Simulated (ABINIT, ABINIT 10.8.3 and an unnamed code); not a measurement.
# Ag2S (P2_1/c): one GW calculation in two programs

Wanted: a cross-check of GW on Ag2S (P2_1/c) between programs and kinds of potentials.

Method: LDA and many-body steps on it, plane waves, in ABINIT 10.8.3 and the unnamed code.

In doubt: one-shot GW on d or f shells is unsure (step 5), so the values of those runs are not to be relied on.

**1. Starting point**

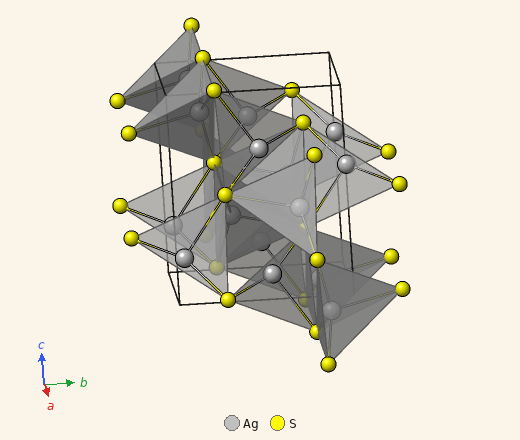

The cell as given, slightly off an axis (silver light grey, sulfur yellow). 2×1×1 cells are drawn. Some periodic images of atoms are drawn too.

The cell and positions come from the Crystallography Open Database and are kept as given unless a step says otherwise.

**2. Empty states on the mesh, 2×2×2 mesh, 501 bands**

This step: ABINIT 10.8.3; DFT, LDA, plane waves, norm-conserving pseudopotentials.

The sums over transitions need many empty states on a uniform mesh; this step solves for them.

File run.abi:

```
acell 3*1.0 Angstrom
rprim 
  4.231000000000 0.000000000000 0.000000000000
  0.000000000000 6.930000000000 -0.000000000000
  -2.930223643900 -0.000000000000 7.755264427900
ntypat 2
znucl 47 16
natom 12
typat 1 1 1 1 1 1 1 1 2 2 2 2
xred 
  0.456200000000 0.983100000000 0.692500000000
  0.543800000000 0.483100000000 0.807500000000
  0.543800000000 0.016900000000 0.307500000000
  0.456200000000 0.516900000000 0.192500000000
  0.853500000000 0.678700000000 0.563800000000
  0.146500000000 0.178700000000 0.936200000000
  0.146500000000 0.321300000000 0.436200000000
  0.853500000000 0.821300000000 0.063800000000
  0.238800000000 0.762000000000 0.869400000000
  0.761200000000 0.262000000000 0.630600000000
  0.761200000000 0.238000000000 0.130600000000
  0.238800000000 0.738000000000 0.369400000000
pp_dirpath "pseudos"
pseudos "Ag.upf, S.upf"
ecut 39
ngkpt 2 2 2
nshiftk 1
shiftk 0 0 0
kptopt 1
chksymbreak 0
iscf -2
irdden 1
istwfk *1
nband 501
nbdbuf 44
tolwfr 1e-09
nstep 60
prtvol 0
indata_prefix "in"
outdata_prefix "out"
tmpdata_prefix "tmp"
```

Command:

```sh
OMP_NUM_THREADS=2 mpirun -n 8 abinit run.abi > log
```

Numbers of over 12 decimals in the logs are rounded to 6 here.

What it wrote:

```text
.Version 10.8.3 of ABINIT. v10.8.2 released Aug 2026.

 Symmetries : space group P2_1/c (# 14); Bravais mP (primitive monocl.)
[... echo of the input left out ...]
== DATASET  1 ==================================================================
-   mpi_nproc: 8, omp_nthreads: 2 (-1 if OMP is not activated)

--- !DatasetInfo
iteration_state: {dtset: 1, }
dimensions: {natom: 12, nkpt: 8, mband: 501, nsppol: 1, nspinor: 1, nspden: 1, mpw: 17888, }
cutoff_energies: {ecut:  39.0, pawecutdg:  -1.0, }
[...]
3.01839    3.02257    3.02452    3.02891    3.02991    3.03473    3.03978    3.04243
   3.04375    3.04571    3.06017    3.06624    3.07006    3.08073    3.08499    3.09220
   3.09871    3.10490    3.10836    3.11006    3.11750
 prteigrs : prtvol=0 or 1, do not print more k-points.

== END DATASET(S) ==============================================================
================================================================================

 -outvars: echo values of variables after computation  --------
            nband         501
             nkpt           8
          spgroup          14
 [... the other variables as echoed above ...]

 Calculation completed.
```

Numbers from this step:

```
gap                                                           : 0.5989 eV
k of the valence top                                          : 0, 0, 0
k of the conduction bottom                                    : 0, 0, 0
least direct gap                                              : 0.5989 eV
k points computed                                             : 8
lowest point of the top converged band, above the valence top : 70.9692 eV
```

On this mesh the gap is 0.599 eV.

The density comes from a self-consistent run that is not shown.

**3. Screening, 2×2×2 mesh, 238 bands, screening to 114.3 eV**

The RPA dielectric matrix is built and inverted for each q.

This step: RPA screening on LDA, plane waves, norm-conserving pseudopotentials.

Edit run.abi of step 2 so:

```diff
@@ -30,10 +30,11 @@
 chksymbreak 0
-iscf -2
-irdden 1
 istwfk *1
-nband 501
-nbdbuf 44
-tolwfr 1e-09
-nstep 60
-prtvol 0
+occopt 1
+irdwfk 1
+optdriver 3
+nband 238
+ecuteps 4.2
+inclvkb 2
+awtr 1
+symchi 1
 indata_prefix "in"
@@ -41 +42,2 @@
 tmpdata_prefix "tmp"
+gwmem 10
```

Command:

```sh
OMP_NUM_THREADS=1 mpirun -n 16 abinit run.abi > log
```

What it wrote:

```text
.Version 10.8.3 of ABINIT. v10.8.2 released Aug 2026.

 Symmetries : space group P2_1/c (# 14); Bravais mP (primitive monocl.)
[... echo of the input left out ...]
== DATASET  1 ==================================================================
-   mpi_nproc: 16, omp_nthreads: 1 (-1 if OMP is not activated)

--- !DatasetInfo
iteration_state: {dtset: 1, }
dimensions: {natom: 12, nkpt: 8, mband: 238, nsppol: 1, nspinor: 1, nspden: 1, mpw: 17888, }
cutoff_energies: {ecut:  39.0, pawecutdg:  -1.0, }
electrons: {nelect:   1.76000000E+02, charge:   0.00000000E+00, occopt:   1.00000000E+00, tsmear:   1.00000000E-02, }

 SCREENING: Calculation of the susceptibility and dielectric matrices

 Based on a program developped by R.W. Godby, V. Olevano, G. Onida, and L. Reining.
 Incorporated in ABINIT by V. Olevano, G.-M. Rignanese, and M. Torrent.
.Using double precision arithmetic ; gwpc =  8

[... cell and pseudopotentials left out ...]
--------------------------------------------------------------------------------

 ==== K-mesh for the wavefunctions ====
 Number of points in the irreducible wedge :     8
[... list of points left out ...]
 Together with  4 symmetry operations and time-reversal symmetry
 yields     8 points in the full Brillouin Zone.

 ==== Q-mesh for the screening function ====
 Number of points in the irreducible wedge :     8
[... list of points left out ...]
 Together with  4 symmetry operations and time-reversal symmetry
 yields     8 points in the full Brillouin Zone.

 setmesh: FFT mesh size selected  =    27x   50x   60
          total number of points  =        81000

 vcoul_init : cutoff-mode = AUXILIARY_FUNCTION
 q-points for optical limit:   1
     1)      0.000010    0.000020    0.000030

- screening: taking advantage of time-reversal symmetry
- Maximum band index for partially occupied states nbvw = 88
- Remaining bands to be divided among processors   nbcw = 150
- Number of bands treated by each node ~9

 Number of electrons calculated from density =  176.0000; Expected =  176.0000
 average of density, n =  0.114695
 r_s =    1.2768
 omega_plasma =   32.6683 [eV]

 calculating chi0 at frequencies [eV] :
  1    0.000000E+00    0.000000E+00
  2    0.000000E+00    3.266835E+01

--------------------------------------------------------------------------------
  q-point number  1        q = ( 0.000000, 0.000000, 0.000000) [r.l.u.]
--------------------------------------------------------------------------------
[... chi0 elements left out ...]
 For q-point:  0.000010 0.000020 0.000030
  dielectric constant =  30.5308
  dielectric constant without local fields =  32.4189

  Average fulfillment of the sum rule on Im[epsilon] for q-point    1 :     37.57  [%]
[... wings left out ...]
  q-point number  2        q = ( 0.500000, 0.000000, 0.000000) [r.l.u.]
--------------------------------------------------------------------------------
[... chi0 elements left out ...]
  Average fulfillment of the sum rule on Im[epsilon] for q-point    2 :     38.61  [%]

 [... 6 further q-points ...]
```

Numbers from this step:

```yaml
eps_infinity_with_local_fields_on_this_mesh_along_the_program_s_q_direction: 30.53
the_same_without_local_fields: 32.42
plasma_frequency: 32.67 eV
plane_waves_in_the_screening_matrix: 631
```

Local fields lower ε∞ by 6 %. On a Γ-centred mesh this coarse the value itself is usually too large, while a short band sum pulls it down.

**4. ABINIT, norm-conserving, Godby-Needs plasmon pole**

The self-energy is evaluated for the states that the input lists, and the levels follow from it, in one-shot runs by the linearised quasiparticle equation.

This step: G0W0 on LDA, plane waves, norm-conserving pseudopotentials.

Edit run.abi of step 3 so:

```diff
@@ -33,8 +33,15 @@
 irdwfk 1
-optdriver 3
+optdriver 4
 nband 238
+gwcalctyp 0
+ecutsigx 39
+symsigma 1
+nkptgw 1
+kptgw 
+  0.0000000000 0.0000000000 0.0000000000
+bdgw 
+  87 90
 ecuteps 4.2
-inclvkb 2
-awtr 1
-symchi 1
+irdscr 1
+ppmodel 1
 indata_prefix "in"
```

What it wrote:

```text
.Version 10.8.3 of ABINIT. v10.8.2 released Aug 2026.

 Symmetries : space group P2_1/c (# 14); Bravais mP (primitive monocl.)
[... echo of the input left out ...]
== DATASET  1 ==================================================================
-   mpi_nproc: 16, omp_nthreads: 1 (-1 if OMP is not activated)

--- !DatasetInfo
iteration_state: {dtset: 1, }
dimensions: {natom: 12, nkpt: 8, mband: 238, nsppol: 1, nspinor: 1, nspden: 1, mpw: 17888, }
cutoff_energies: {ecut:  39.0, pawecutdg:  -1.0, }
electrons: {nelect:   1.76000000E+02, charge:   0.00000000E+00, occopt:   1.00000000E+00, tsmear:   1.00000000E-02, }

 SIGMA: Calculation of the GW corrections

 Based on a program developped by R.W. Godby, V. Olevano, G. Onida, and L. Reining.
 Incorporated in ABINIT by V. Olevano, G.-M. Rignanese, and M. Torrent.
.Using double precision arithmetic ; gwpc =  8

[... cell and pseudopotentials left out ...]
--------------------------------------------------------------------------------

 ==== K-mesh for the wavefunctions ====
 Number of points in the irreducible wedge :     8
[... list of points left out ...]
 Together with  4 symmetry operations and time-reversal symmetry
 yields     8 points in the full Brillouin Zone.

 ==== Q-mesh for screening function ====
 Number of points in the irreducible wedge :     8
[... list of points left out ...]
 Together with  4 symmetry operations and time-reversal symmetry
 yields     8 points in the full Brillouin Zone.

 vcoul_init : cutoff-mode = AUXILIARY_FUNCTION
 q-points for optical limit:   1
     1)      0.000010    0.000020    0.000030
 setmesh: FFT mesh size selected  =    48x   80x   90
          total number of points  =       345600

 Number of electrons calculated from density =  176.0000; Expected =  176.0000
 average of density, n =  0.114695
 r_s =    1.2768
 omega_plasma =   32.6683 [eV]

 === KS Band Gaps ===
  >>>> For spin  1
   Minimum direct gap =   0.5989 [eV], located at k-point      :   0.0000  0.0000  0.0000
   Fundamental gap    =   0.5989 [eV], Top of valence bands at :   0.0000  0.0000  0.0000
                                       Bottom of conduction at :   0.0000  0.0000  0.0000
 SIGMA fundamental parameters:
 PLASMON POLE MODEL  1
 number of plane-waves for SigmaX                17831
 number of plane-waves for SigmaC and W            631
 number of plane-waves for wavefunctions         17831
 number of bands                                   238
 number of independent spin polarizations            1
 number of spinorial components                      1
 number of k-points in IBZ                           8
 number of q-points in IBZ                           8
 number of symmetry operations                       4
 number of k-points in BZ                            8
 number of q-points in BZ                            8
 number of frequencies for dSigma/dE                 9
 frequency step for dSigma/dE [eV]                0.25
 number of omega for Sigma on real axis              0
 max omega for Sigma on real axis  [eV]           0.00
 zcut for avoiding poles [eV]                     0.10

 EPSILON^-1 parameters (SCR file):
 dimension of the eps^-1 matrix on file            631
 dimension of the eps^-1 matrix used               631
 number of plane-waves for wavefunctions         17831
 number of bands                                   238
 number of q-points in IBZ                           8
 number of frequencies                               2
 number of real frequencies                          1
 number of imag frequencies                          1

 matrix elements of self-energy operator (all in [eV])

 Perturbative Calculation

--- !SelfEnergy_ee
iteration_state: {dtset: 1, }
kpoint     : [   0.000,    0.000,    0.000, ]
spin       : 1
KS_gap     :    0.599
QP_gap     :    0.961
Delta_QP_KS:    0.363
data: !SigmaeeData |
     Band     E0 <VxcDFT>   SigX SigC(E0)      Z dSigC/dE  Sig(E)    E-E0       E
       87   7.115 -19.201 -22.420   3.585   0.789  -0.268 -18.912   0.289   7.404
       88   7.206 -18.795 -21.350   3.000   0.791  -0.264 -18.443   0.352   7.557
       89   7.805 -18.430 -16.909  -0.625   0.797  -0.255 -17.716   0.714   8.519
       90   8.089 -13.330  -9.422  -2.719   0.817  -0.224 -12.359   0.971   9.060

== END DATASET(S) ==============================================================
================================================================================

 -outvars: echo values of variables after computation  --------
           etotal      0.0000000000E+00
            nband         238
             nkpt           8
          spgroup          14
 [... the other variables as echoed above ...]

 Calculation completed.
```

Hardware: 16 MPI ranks.

Numbers from this step:

```yaml
g0w0_gap_on_the_points_computed: 0.9620 eV
starting_gap_on_the_mesh: 0.5989 eV
k_of_the_valence_top: 0, 0, 0
k_of_the_conduction_bottom: 0, 0, 0
z_at_the_valence_top: 0.791
z_at_the_conduction_bottom: 0.797
least_direct_g0w0_gap_on_the_computed_points: 0.9620 eV
```

The gap on the mesh goes from 0.60 eV to 0.96 eV, a correction of +0.36 eV.

**5. The unnamed code, norm-conserving, Godby-Needs plasmon pole**

This step: unnamed code; G0W0 on LDA, plane waves, norm-conserving pseudopotentials.

G0W0 replaces the xc potential by the self-energy, built once from these orbitals. Only a window of levels is corrected, while the sums run over the empty bands that the input names.

File input.yaml:

```yaml
crystal:
  lattice:
    - [4.231, 0.0, 0.0]
    - [0.0, 6.93, 0.0]
    - [-2.9302236439, 0.0, 7.7552644279]
  atoms:
    - { symbol: Ag, position: [0.4562, 0.9831, 0.6925] }
    - { symbol: Ag, position: [0.5438, 0.4831, 0.8075] }
    - { symbol: Ag, position: [0.5438, 0.0169, 0.3075] }
    - { symbol: Ag, position: [0.4562, 0.5169, 0.1925] }
    - { symbol: Ag, position: [0.8535, 0.6787, 0.5638] }
    - { symbol: Ag, position: [0.1465, 0.1787, 0.9362] }
    - { symbol: Ag, position: [0.1465, 0.3213, 0.4362] }
    - { symbol: Ag, position: [0.8535, 0.8213, 0.0638] }
    - { symbol: S, position: [0.2388, 0.762, 0.8694] }
    - { symbol: S, position: [0.7612, 0.262, 0.6306] }
    - { symbol: S, position: [0.7612, 0.238, 0.1306] }
    - { symbol: S, position: [0.2388, 0.738, 0.3694] }
kpoints:
  mp_grid: { grid: [2, 2, 2] }
hamiltonian:
  xc: lda
  pseudopotentials: { kind: nc, accuracy: standard }
scf:
  occupations: { method: fixed }
gw:
  n_empty_bands: 150
  ecut_chi: 114.29
  qp_bands: [v2, c2]
  qp_kpoints: [[0.0, 0.0, 0.0]]
  screening: { model: godby_needs }
  pair_densities: pseudo
  plasmon_pole_fit_frequency: 32.6683
basis:
  ecutwfc: 1061.24
```

Command:

```sh
dft run input.yaml --threads 16 --pin off --max-ram 29491MiB --backend cpu --events-out ev --progress --plain --runs-dir out
```

What it wrote:

```text
Warning: basis.ecutwfc = 1061.24 eV is below the records' recommended 1170.089609 eV, and the density's cutoff is lower with it unless basis.ecutrho_ratio is high enough to keep the records' density cutoff: compare with a run at a higher cutoff
Engine: dft, aarch64-unknown-linux-gnu
Pseudopotentials: kind: nc
Pseudopotential: Ag, nc, valence charge 19, recommended cutoff 1170.089609 eV (normal), Ag.nc.paw (PseudoDojo's, or run here from an input of PseudoDojo's; its table is named by hamiltonian.pseudopotentials.accuracy)
Pseudopotential: S, nc, valence charge 6, recommended cutoff 734.707429 eV (normal), S.nc.paw (PseudoDojo's, or run here from an input of PseudoDojo's; its table is named by hamiltonian.pseudopotentials.accuracy)
Functional definition: SPW92
  exchange = slater_x
  correlation = pw_c
Crystal: 12 atoms, lattice volume = 227.391 Å³
Basis set: ecut = 1061.24 eV, 17831 PW (Γ)
Bands: 106, of which v1, the nominal top of the filled ones, is band 88 counted from 1 (87 counted from 0)
Symmetry: 4 space group operations
Space group: P21/c (ITA 14), of the structure as read, at distance tolerance 6.1e-5 Å
k-points: 8
Non-local potential: Ag, projectors of the file, l = 0: 2, l = 1: 2, l = 2: 2
Non-local potential: S, projectors of the file, l = 0: 2, l = 1: 2, l = 2: 2
Initial density: superposition of atomic densities (chi_scale 0.1, normalization cell, long waves kept (reshape's long-wave potential 0.00 eV rms))
Initial wavefunctions: pseudopotential atomic-orbital guess
Functional: x = slater, c = lda
SCF iter   1: F=—  HF=-34942.035881 eV  |F-HF|=—  |Δ(HF+E_count)|=         —  Δρ=2.78e-2  dr2=1.73e0  ethr=3.10e-3  ⟨swp⟩=5.0  Hψ=2713  notcnv=0  defer=125
preconditioner: auto → Resta (q_TF=auto, 2.614 Å⁻¹)  ε∞=9.6  [insulator: Δε(μ)=0.630 eV  Ē_g=8.903 eV  n_scr=72 (ndim 8)  ℏωp=26.1 eV  f_vac=0.000  ε∞_Penn≈9.6]
SCF iter   2: F=—  HF=-34941.611083 eV  |F-HF|=—  |Δ(HF+E_count)|=   4.25e-1  Δρ=1.38e-2  dr2=2.58e-1  ethr=9.83e-4  ⟨swp⟩=2.6  Hψ=1472  notcnv=0  defer=128
SCF iter   3: F=—  HF=-34941.533925 eV  |F-HF|=—  |Δ(HF+E_count)|=   7.72e-2  Δρ=4.76e-3  dr2=4.08e-2  ethr=1.47e-4  ⟨swp⟩=2.2  Hψ=1381  notcnv=0  defer=128
SCF iter   4: F=—  HF=-34941.521373 eV  |F-HF|=—  |Δ(HF+E_count)|=   1.26e-2  Δρ=7.14e-4  dr2=7.51e-4  ethr=2.32e-5  ⟨swp⟩=2.9  Hψ=1294  notcnv=0  defer=128
SCF iter   5: F=—  HF=-34941.521290 eV  |F-HF|=—  |Δ(HF+E_count)|=   8.28e-5  Δρ=1.26e-4  dr2=4.14e-5  ethr=4.26e-7  ⟨swp⟩=2.2  Hψ=1293  notcnv=0  defer=128
SCF iter   6: F=—  HF=-34941.521286 eV  |F-HF|=—  |Δ(HF+E_count)|=   3.42e-6  Δρ=5.75e-5  dr2=7.74e-6  ethr=2.35e-8  ⟨swp⟩=2.1  Hψ=1306  notcnv=0  defer=118
SCF iter   7: F=—  HF=-34941.521285 eV  |F-HF|=—  |Δ(HF+E_count)|=   8.68e-7  Δρ=3.28e-5  dr2=2.00e-6  ethr=4.40e-9  ⟨swp⟩=2.0  Hψ=1356  notcnv=0  defer=118
SCF iter   8: F=-34941.521285 eV  HF=-34941.521285 eV  |F-HF|=1.16e-9  |Δ(HF+E_count)|=   4.23e-7  Δρ=4.77e-6  dr2=5.68e-8  ethr=5.68e-11  ⟨swp⟩=12.5  Hψ=4921  notcnv=0
SCF 1 converged in 8 iterations: F = -34941.521285 eV  dr2 = 5.68e-8
NSCF: frozen V_eff on 8 k-points
G₀W₀ screening: q 1/8
[... further progress lines ...]
NSCF: frozen V_eff on 1 k-points
NSCF: frozen V_eff on 1 k-points
SCF converged after 8 iterations
Free energy (F): -34941.521285 eV
Harris-Foulkes:  -34941.521285 eV  (|F-HF|=1.16e-9)
Internal energy: -34941.521285 eV  (E = F + TS)
E sigma→0 (E₀):  -34941.521285 eV
Fermi energy:    11.771514 eV
--- Per-component energies (eV) ---
  E_band       = -2474.672423
  E_kinetic    = 11952.965775
  E_local      = -28846.091472  (includes V_loc(G=0)·N_el)
  E_nonlocal   = -344.524262
  E_hartree    = 9652.556159
  E_xc         = -5354.690446
  E_vxc        = -4542.132753  (∫ρ·V_xc dr)
  E_ewald      = -22001.737038
  E_smearing   = -0.000000  (= −TS)
  E_closure    = -0.000000  (closes the sum)
  Σ components = -34941.521285   (vs F -34941.521285, Δ=0.00e0)
--- Band table (eV; the first three rows and the last of 8) ---
  k-point 0: bands = [... 84 lower, 11.0639, 11.2193, 11.6991, 11.7715, 12.3716, 12.6388, 14.1298, 14.6151, ... 14 higher]
  k-point 1: bands = [... 84 lower, 11.0802, 11.0802, 11.4986, 11.4986, 13.2713, 13.2713, 14.1449, 14.1449, ... 14 higher]
  k-point 2: bands = [... 84 lower, 11.2522, 11.2522, 11.6995, 11.6995, 12.8692, 12.8692, 13.2593, 13.2593, ... 14 higher]
  k-point 7: bands = [... 84 lower, 11.0788, 11.0788, 11.1518, 11.1518, 13.9951, 13.9951, 14.6332, 14.6332, ... 14 higher]
--- G₀W₀: ω_p = 32.6683 eV, 8 q-points, 150 empty bands' worth ---
  eigenvalues of the whole cell's RPA ε∞ on this k-mesh (on a slab, of 1 + 4πα/V) = 19.8236, 25.2987, 34.3363; static W/v taken at q = 0 is 0.038485
  GN-PPA: 1078992/3179417 pairs with Re ω̃² < 0 across q-mesh
    ik  band        ε_KS         Σx   Σc(E_QP)       V_xc       Z   E_QP_lin       E_QP  E_QP is
     0    87     11.6991   -22.9969     3.8882   -19.1075  0.7792    11.6978    11.6978  root
     0    88     11.7715   -21.9614     3.2958   -18.7236  0.7817    11.8295    11.8296  root
     0    89     12.3716   -16.8759    -1.0736   -18.3899  0.7874    12.8124    12.8120  root
     0    90     12.6388    -9.4421    -3.2086   -13.3384  0.8074    13.3285    13.3265  root
```

Run time: 34 s. Hardware: 16 threads; peak memory 4.6 GiB.

Numbers from this step:

* G0W0 gap on the points computed: 0.9824 eV
* starting gap on the mesh: 0.6001 eV
* Z at the valence top: 0.7817
* Z at the conduction bottom: 0.7874
* k of the valence top: 0, 0, 0
* k of the conduction bottom: 0, 0, 0
* gap by the linearised equation: 0.9828 eV

Against G0W0 in ABINIT (2×2×2 mesh, 238 bands, screening to 114.3 eV, Godby-Needs plasmon pole), the gap moves by +0.020 eV.

(Continued in part 2 of 2.)

[Paths, hosts, dates, memory and timing lines, banners, echoed tables and standing remarks are left out of the program output.]

[Logs are printed without paths, hosts, clocks, repeated set-up lines and the standing remarks that a program may print on its own settings, such as how far it seeks lower states.]

[Runs of the session that timed out or met a known fault of the program may be left out.]

[Hosts, paths, dates, database ids (printed as entryN), source tags and the programs' standing remarks are cut or masked in the printed files.]

[G0W0 gaps are taken among the corrected bands and points alone; a level outside them can change the order at an edge.]

[Where the unnamed code stands beside ABINIT at settings called matched, ABINIT's density can come from a denser mesh and the files from another edition; pairs whose starting gaps differed by over 0.03 eV were left out, so agreement reads better than it is.]
